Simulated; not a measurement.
# How Ir expands on heating

Iridium (Ir, space group Fm3̄m, No. 225); a = 3.830 Å. Computed with PBEsol phonons from the program in the quasi-harmonic approximation.

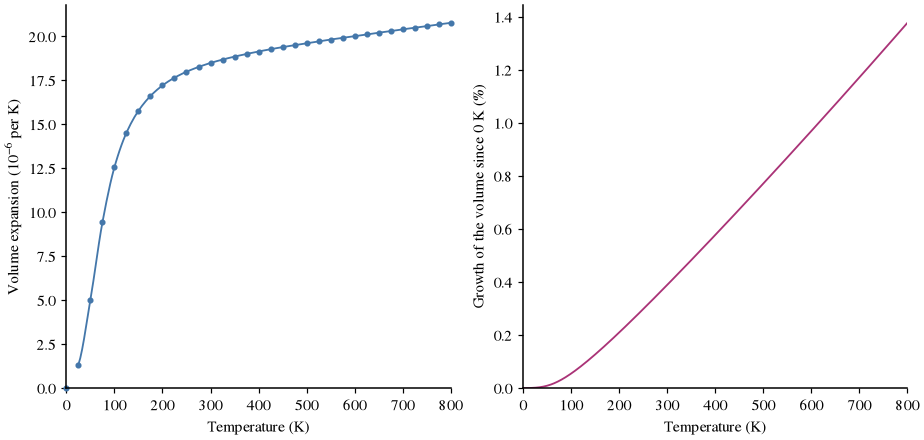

At 300 K the volume grows by 18.5 × 10⁻⁶ per kelvin, which is 6.2 × 10⁻⁶ for a length. From 0 to 800 K the volume grows by 1.38 % in all. The quasi-harmonic approximation behind this lets the phonons depend on the volume and on nothing else, which fails near melting.

Measured cost: 75 s on 8 threads of Arm Neoverse V2, shared host (DFPT phonons, PBEsol, Ir, 1 atom, k-mesh 20×20×20, cutoff 420 eV, q-mesh 4×4×4).
